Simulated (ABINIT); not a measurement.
**KI (Pm-3m): G0W0 in ABINIT against the bands in the screening**

Wanted: the cheapest bands in the screening that holds the gap of KI (Pm-3m).

Main program and level: ABINIT 10.8.3; LDA and many-body steps on it, plane waves.

## 1. Set-up

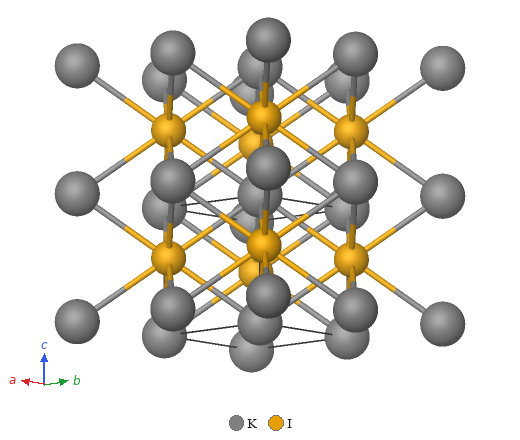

The starting structure, seen from a free direction (potassium grey, iodine orange). 2×2×2 cells are drawn. Some periodic images of atoms are drawn too.

Structure file:

```cif
data_structure
_symmetry_space_group_name_H-M 'Pm-3m'
_symmetry_Int_Tables_number 221
_cell_length_a 4.2912
_cell_length_b 4.2912
_cell_length_c 4.2912
_cell_angle_alpha 90.000
_cell_angle_beta 90.000
_cell_angle_gamma 90.000
_cell_volume 79.02
loop_
_atom_site_label
_atom_site_type_symbol
_atom_site_symmetry_multiplicity
_atom_site_Wyckoff_symbol
_atom_site_fract_x
_atom_site_fract_y
_atom_site_fract_z
_atom_site_occupancy
K1 K 1 a 0.00000 0.00000 0.00000 1
I1 I 1 b 0.50000 0.50000 0.50000 1
```

The cell and positions are those that the Materials Project relaxed with its own functionals (PBE, PBE+U or r2SCAN), kept fixed. This is not the form that KI usually takes at ambient conditions. Spin-orbit coupling is left out unless a step names it.

## 2. Screening, 2×2×2 mesh, 16 bands, screening to 106.1 eV

This step: ABINIT 10.8.3; RPA screening on LDA, plane waves, norm-conserving pseudopotentials.

The RPA dielectric matrix is built and inverted for each q.

run.abi

```
acell 3*1.0 Angstrom
rprim 
  4.291196660000 0.000000000000 0.000000000000
  0.000000000000 4.291196660000 0.000000000000
  0.000000000000 0.000000000000 4.291196660000
ntypat 2
znucl 19 53
natom 2
typat 1 2
xred 
  0.000000000000 0.000000000000 0.000000000000
  0.500000000000 0.500000000000 0.500000000000
pp_dirpath "pseudos"
pseudos "K.upf, I.upf"
ecut 32
ngkpt 2 2 2
nshiftk 1
shiftk 0 0 0
kptopt 1
chksymbreak 0
istwfk *1
occopt 1
irdwfk 1
optdriver 3
nband 16
ecuteps 3.9
inclvkb 2
awtr 1
symchi 1
indata_prefix "in"
outdata_prefix "out"
tmpdata_prefix "tmp"
```

Run with:

```sh
$ OMP_NUM_THREADS=1 mpirun -n 4 abinit run.abi > log
```

What it wrote:

```text
.Version 10.8.3 of ABINIT. v10.8.2 released Aug 2026.

 Symmetries : space group Pm -3 m (#221); Bravais cP (primitive cubic)
[... echo of the input left out ...]
== DATASET  1 ==================================================================
-   mpi_nproc: 4, omp_nthreads: 1 (-1 if OMP is not activated)

--- !DatasetInfo
iteration_state: {dtset: 1, }
dimensions: {natom: 2, nkpt: 4, mband: 16, nsppol: 1, nspinor: 1, nspden: 1, mpw: 4636, }
cutoff_energies: {ecut:  32.0, pawecutdg:  -1.0, }
electrons: {nelect:   1.60000000E+01, charge:   0.00000000E+00, occopt:   1.00000000E+00, tsmear:   1.00000000E-02, }

 SCREENING: Calculation of the susceptibility and dielectric matrices

 Based on a program developped by R.W. Godby, V. Olevano, G. Onida, and L. Reining.
 Incorporated in ABINIT by V. Olevano, G.-M. Rignanese, and M. Torrent.
.Using double precision arithmetic ; gwpc =  8

[... cell and pseudopotentials left out ...]
--------------------------------------------------------------------------------

 ==== K-mesh for the wavefunctions ====
 Number of points in the irreducible wedge :     4
[... list of points left out ...]
 Together with 48 symmetry operations and time-reversal symmetry
 yields     8 points in the full Brillouin Zone.

 ==== Q-mesh for the screening function ====
 Number of points in the irreducible wedge :     4
[... list of points left out ...]
 Together with 48 symmetry operations and time-reversal symmetry
 yields     8 points in the full Brillouin Zone.

 setmesh: FFT mesh size selected  =    27x   27x   27
          total number of points  =        19683

 vcoul_init : cutoff-mode = AUXILIARY_FUNCTION
 q-points for optical limit:   1
     1)      0.000010    0.000020    0.000030

- screening: taking advantage of time-reversal symmetry
- Maximum band index for partially occupied states nbvw = 8
- Remaining bands to be divided among processors   nbcw = 8
- Number of bands treated by each node ~2

 Number of electrons calculated from density =   16.0000; Expected =   16.0000
 average of density, n =  0.030005
 r_s =    1.9964
 omega_plasma =   16.7090 [eV]

 calculating chi0 at frequencies [eV] :
  1    0.000000E+00    0.000000E+00
  2    0.000000E+00    1.670897E+01

--------------------------------------------------------------------------------
  q-point number  1        q = ( 0.000000, 0.000000, 0.000000) [r.l.u.]
--------------------------------------------------------------------------------
[... chi0 elements left out ...]
 For q-point:  0.000010 0.000020 0.000030
  dielectric constant =   4.7277
  dielectric constant without local fields =   5.5065

  Average fulfillment of the sum rule on Im[epsilon] for q-point    1 :     18.51  [%]
[... wings left out ...]
  q-point number  2        q = ( 0.500000, 0.000000, 0.000000) [r.l.u.]
--------------------------------------------------------------------------------
[... chi0 elements left out ...]
  Average fulfillment of the sum rule on Im[epsilon] for q-point    2 :     34.24  [%]

 [... 2 further q-points ...]
```

Run time: 2.7 s. Hardware: 4 MPI ranks of Arm Neoverse V1, shared host; peak memory 0.11 GiB.

This step gave:

```
ε∞ with local fields, on this mesh, along the program's q direction : 4.728
the same without local fields                                       : 5.506
plasma frequency                                                    : 16.71 eV
plane waves in the screening matrix                                 : 179
```

Local fields lower ε∞ by 14 %. On a Γ-centred mesh this coarse the value itself is usually too large, while a short band sum pulls it down.

## 3. 16 bands

The self-energy is evaluated for the states that the input lists, and the levels follow from it, in one-shot runs by the linearised quasiparticle equation.

This step: G0W0 on LDA, plane waves, norm-conserving pseudopotentials.

run.abi, as its differences from that of step 2:

```diff
@@ -23,8 +23,17 @@
 irdwfk 1
-optdriver 3
-nband 16
+optdriver 4
+nband 40
+gwcalctyp 0
+ecutsigx 32
+symsigma 1
+nkptgw 2
+kptgw 
+  0.5000000000 0.5000000000 0.0000000000
+  0.0000000000 0.0000000000 0.0000000000
+bdgw 
+  6 10
+  6 11
 ecuteps 3.9
-inclvkb 2
-awtr 1
-symchi 1
+irdscr 1
+ppmodel 1
 indata_prefix "in"
```

What it wrote:

```text
.Version 10.8.3 of ABINIT. v10.8.2 released Aug 2026.

 Symmetries : space group Pm -3 m (#221); Bravais cP (primitive cubic)
[... echo of the input left out ...]
== DATASET  1 ==================================================================
-   mpi_nproc: 4, omp_nthreads: 1 (-1 if OMP is not activated)

--- !DatasetInfo
iteration_state: {dtset: 1, }
dimensions: {natom: 2, nkpt: 4, mband: 40, nsppol: 1, nspinor: 1, nspden: 1, mpw: 4636, }
cutoff_energies: {ecut:  32.0, pawecutdg:  -1.0, }
electrons: {nelect:   1.60000000E+01, charge:   0.00000000E+00, occopt:   1.00000000E+00, tsmear:   1.00000000E-02, }

 SIGMA: Calculation of the GW corrections

 Based on a program developped by R.W. Godby, V. Olevano, G. Onida, and L. Reining.
 Incorporated in ABINIT by V. Olevano, G.-M. Rignanese, and M. Torrent.
.Using double precision arithmetic ; gwpc =  8

[... cell and pseudopotentials left out ...]
--------------------------------------------------------------------------------

 ==== K-mesh for the wavefunctions ====
 Number of points in the irreducible wedge :     4
[... list of points left out ...]
 Together with 48 symmetry operations and time-reversal symmetry
 yields     8 points in the full Brillouin Zone.

 ==== Q-mesh for screening function ====
 Number of points in the irreducible wedge :     4
[... list of points left out ...]
 Together with 48 symmetry operations and time-reversal symmetry
 yields     8 points in the full Brillouin Zone.

 vcoul_init : cutoff-mode = AUXILIARY_FUNCTION
 q-points for optical limit:   1
     1)      0.000010    0.000020    0.000030
 setmesh: FFT mesh size selected  =    45x   45x   45
          total number of points  =        91125

 Number of electrons calculated from density =   16.0000; Expected =   16.0000
 average of density, n =  0.030005
 r_s =    1.9964
 omega_plasma =   16.7090 [eV]

 === KS Band Gaps ===
  >>>> For spin  1
   Minimum direct gap =   3.3522 [eV], located at k-point      :   0.0000  0.0000  0.0000
   Fundamental gap    =   2.9838 [eV], Top of valence bands at :   0.5000  0.5000  0.0000
                                       Bottom of conduction at :   0.0000  0.0000  0.0000
 SIGMA fundamental parameters:
 PLASMON POLE MODEL  1
 number of plane-waves for SigmaX                 4625
 number of plane-waves for SigmaC and W            179
 number of plane-waves for wavefunctions          4625
 number of bands                                    40
 number of independent spin polarizations            1
 number of spinorial components                      1
 number of k-points in IBZ                           4
 number of q-points in IBZ                           4
 number of symmetry operations                      48
 number of k-points in BZ                            8
 number of q-points in BZ                            8
 number of frequencies for dSigma/dE                 9
 frequency step for dSigma/dE [eV]                0.25
 number of omega for Sigma on real axis              0
 max omega for Sigma on real axis  [eV]           0.00
 zcut for avoiding poles [eV]                     0.10

 EPSILON^-1 parameters (SCR file):
 dimension of the eps^-1 matrix on file            179
 dimension of the eps^-1 matrix used               179
 number of plane-waves for wavefunctions          4625
 number of bands                                    16
 number of q-points in IBZ                           4
 number of frequencies                               2
 number of real frequencies                          1
 number of imag frequencies                          1

 matrix elements of self-energy operator (all in [eV])

 Perturbative Calculation

--- !SelfEnergy_ee
iteration_state: {dtset: 1, }
kpoint     : [   0.500,    0.500,    0.000, ]
spin       : 1
KS_gap     :    3.663
QP_gap     :    5.789
Delta_QP_KS:    2.126
data: !SigmaeeData |
     Band     E0 <VxcDFT>   SigX SigC(E0)      Z dSigC/dE  Sig(E)    E-E0       E
        6  -0.429 -10.326 -13.514   2.192   0.803  -0.246 -11.125  -0.799  -1.228
        7  -0.429 -10.326 -13.514   2.192   0.803  -0.246 -11.125  -0.799  -1.228
        8   1.313 -11.349 -14.380   2.254   0.810  -0.234 -11.978  -0.630   0.683
        9   4.976  -7.412  -3.047  -2.575   0.836  -0.196  -5.915   1.496   6.472
       10   6.804  -8.569  -3.617  -2.592   0.838  -0.193  -6.590   1.979   8.782

--- !SelfEnergy_ee
iteration_state: {dtset: 1, }
kpoint     : [   0.000,    0.000,    0.000, ]
spin       : 1
KS_gap     :    3.352
QP_gap     :    5.573
Delta_QP_KS:    2.221
data: !SigmaeeData |
     Band     E0 <VxcDFT>   SigX SigC(E0)      Z dSigC/dE  Sig(E)    E-E0       E
        6   0.944 -11.106 -14.169   2.228   0.808  -0.238 -11.781  -0.675   0.270
        7   0.944 -11.106 -14.169   2.228   0.808  -0.238 -11.781  -0.675   0.270
        8   0.944 -11.106 -14.169   2.228   0.808  -0.238 -11.781  -0.675   0.270
        9   4.297  -7.545  -3.043  -2.654   0.837  -0.195  -5.999   1.546   5.843
       10   5.876  -7.801  -3.166  -2.600   0.835  -0.198  -6.103   1.699   7.574
       11   5.876  -7.801  -3.166  -2.600   0.835  -0.198  -6.103   1.699   7.574

== END DATASET(S) ==============================================================
================================================================================

 -outvars: echo values of variables after computation  --------
           etotal      0.0000000000E+00
            nband          40
             nkpt           4
          spgroup         221
 [... the other variables as echoed above ...]

 Calculation completed.
```

Elapsed: 3.7 s, on 4 MPI ranks; peak memory 0.55 GiB.

Numbers from this step:

```
G0W0 gap on the points computed              : 5.16 eV
starting gap on the mesh                     : 2.984 eV
k of the valence top                         : 0.5, 0.5, 0
k of the conduction bottom                   : 0, 0, 0
Z at the valence top                         : 0.81
Z at the conduction bottom                   : 0.837
least direct G0W0 gap on the computed points : 5.573 eV
```

The gap on the mesh goes from 2.98 eV to 5.16 eV, a correction of +2.18 eV.

## 4. Screening, 2×2×2 mesh, 40 bands, screening to 106.1 eV

This step: RPA screening on LDA, plane waves, norm-conserving pseudopotentials.

run.abi, as its differences from that of step 3:

```diff
@@ -23,17 +23,8 @@
 irdwfk 1
-optdriver 4
+optdriver 3
 nband 40
-gwcalctyp 0
-ecutsigx 32
-symsigma 1
-nkptgw 2
-kptgw 
-  0.5000000000 0.5000000000 0.0000000000
-  0.0000000000 0.0000000000 0.0000000000
-bdgw 
-  6 10
-  6 11
 ecuteps 3.9
-irdscr 1
-ppmodel 1
+inclvkb 2
+awtr 1
+symchi 1
 indata_prefix "in"
```

What it wrote:

```text
.Version 10.8.3 of ABINIT. v10.8.2 released Aug 2026.

 Symmetries : space group Pm -3 m (#221); Bravais cP (primitive cubic)
[... echo of the input left out ...]
== DATASET  1 ==================================================================
-   mpi_nproc: 4, omp_nthreads: 1 (-1 if OMP is not activated)

--- !DatasetInfo
iteration_state: {dtset: 1, }
dimensions: {natom: 2, nkpt: 4, mband: 40, nsppol: 1, nspinor: 1, nspden: 1, mpw: 4636, }
cutoff_energies: {ecut:  32.0, pawecutdg:  -1.0, }
electrons: {nelect:   1.60000000E+01, charge:   0.00000000E+00, occopt:   1.00000000E+00, tsmear:   1.00000000E-02, }

 SCREENING: Calculation of the susceptibility and dielectric matrices

 Based on a program developped by R.W. Godby, V. Olevano, G. Onida, and L. Reining.
 Incorporated in ABINIT by V. Olevano, G.-M. Rignanese, and M. Torrent.
.Using double precision arithmetic ; gwpc =  8

[... cell and pseudopotentials left out ...]
--------------------------------------------------------------------------------

 ==== K-mesh for the wavefunctions ====
 Number of points in the irreducible wedge :     4
[... list of points left out ...]
 Together with 48 symmetry operations and time-reversal symmetry
 yields     8 points in the full Brillouin Zone.

 ==== Q-mesh for the screening function ====
 Number of points in the irreducible wedge :     4
[... list of points left out ...]
 Together with 48 symmetry operations and time-reversal symmetry
 yields     8 points in the full Brillouin Zone.

 setmesh: FFT mesh size selected  =    27x   27x   27
          total number of points  =        19683

 vcoul_init : cutoff-mode = AUXILIARY_FUNCTION
 q-points for optical limit:   1
     1)      0.000010    0.000020    0.000030

- screening: taking advantage of time-reversal symmetry
- Maximum band index for partially occupied states nbvw = 8
- Remaining bands to be divided among processors   nbcw = 32
- Number of bands treated by each node ~8

 Number of electrons calculated from density =   16.0000; Expected =   16.0000
 average of density, n =  0.030005
 r_s =    1.9964
 omega_plasma =   16.7090 [eV]

 calculating chi0 at frequencies [eV] :
  1    0.000000E+00    0.000000E+00
  2    0.000000E+00    1.670897E+01

--------------------------------------------------------------------------------
  q-point number  1        q = ( 0.000000, 0.000000, 0.000000) [r.l.u.]
--------------------------------------------------------------------------------
[... chi0 elements left out ...]
 For q-point:  0.000010 0.000020 0.000030
  dielectric constant =   4.7922
  dielectric constant without local fields =   5.7419

  Average fulfillment of the sum rule on Im[epsilon] for q-point    1 :     55.87  [%]
[... wings left out ...]
  q-point number  2        q = ( 0.500000, 0.000000, 0.000000) [r.l.u.]
--------------------------------------------------------------------------------
[... chi0 elements left out ...]
  Average fulfillment of the sum rule on Im[epsilon] for q-point    2 :     69.49  [%]

 [... 2 further q-points ...]
```

Elapsed: 3.3 s, on 4 MPI ranks; peak memory 0.44 GiB; 13 s of CPU time.

This step gave:

* ε∞ with local fields, on this mesh, along the program's q direction: 4.792
* the same without local fields: 5.742
* plasma frequency: 16.71 eV
* plane waves in the screening matrix: 179

(Part 1 of 2 ends here.)

[Paths, hosts, dates, memory and timing lines, banners, echoed tables and standing remarks are left out of the program output.]

[Logs are printed without paths, hosts, clocks, repeated set-up lines and the standing remarks that a program may print on its own settings, such as how far it seeks lower states.]

[Runs of the session that timed out or met a known fault of the program may be left out.]

[Hosts, paths, dates, database ids (printed as entryN), source tags and the programs' standing remarks are cut or masked in the printed files.]

[G0W0 gaps are taken among the corrected bands and points alone; a level outside them can change the order at an edge.]

[Where the unnamed code stands beside ABINIT at settings called matched, ABINIT's density can come from a denser mesh and the files from another edition; pairs whose starting gaps differed by over 0.03 eV were left out, so agreement reads better than it is.]
